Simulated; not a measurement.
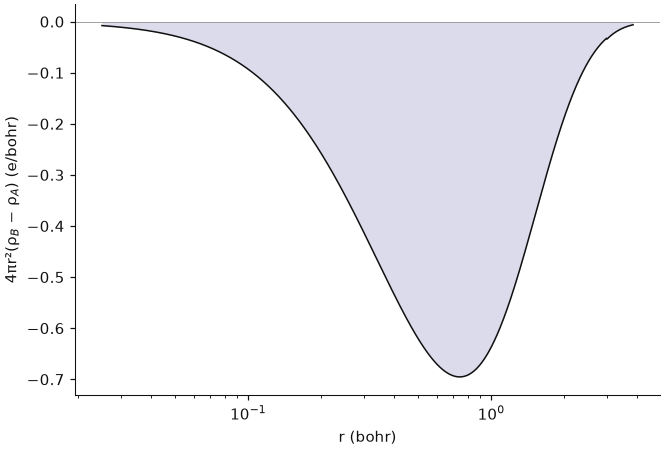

Two charge states of helium were computed: He in 1s2; He⁺ in 1s1 (high spin). Level of theory: scalar-relativistic Kohn-Sham, PBE, spin-polarised, spherical densities, finite nucleus. Computed with the in-house radial solver.

The plot shows the radial density of run B less that of run A; on the logarithmic r axis, areas aren't charges.

**Assign A and B and describe the change of the density.**

A is He in 1s2; B is He⁺ in 1s1 (high spin). B holds hardly more charge than A anywhere and 1.0 electrons fewer where it is negative (most at r = 0.74 bohr), a net change of −1. The energy of B less that of A is 24.5 eV.

Of two timed runs behind this, the shorter took 0.06 s of wall time and the longer 0.09 s, on one thread (processor not recorded).
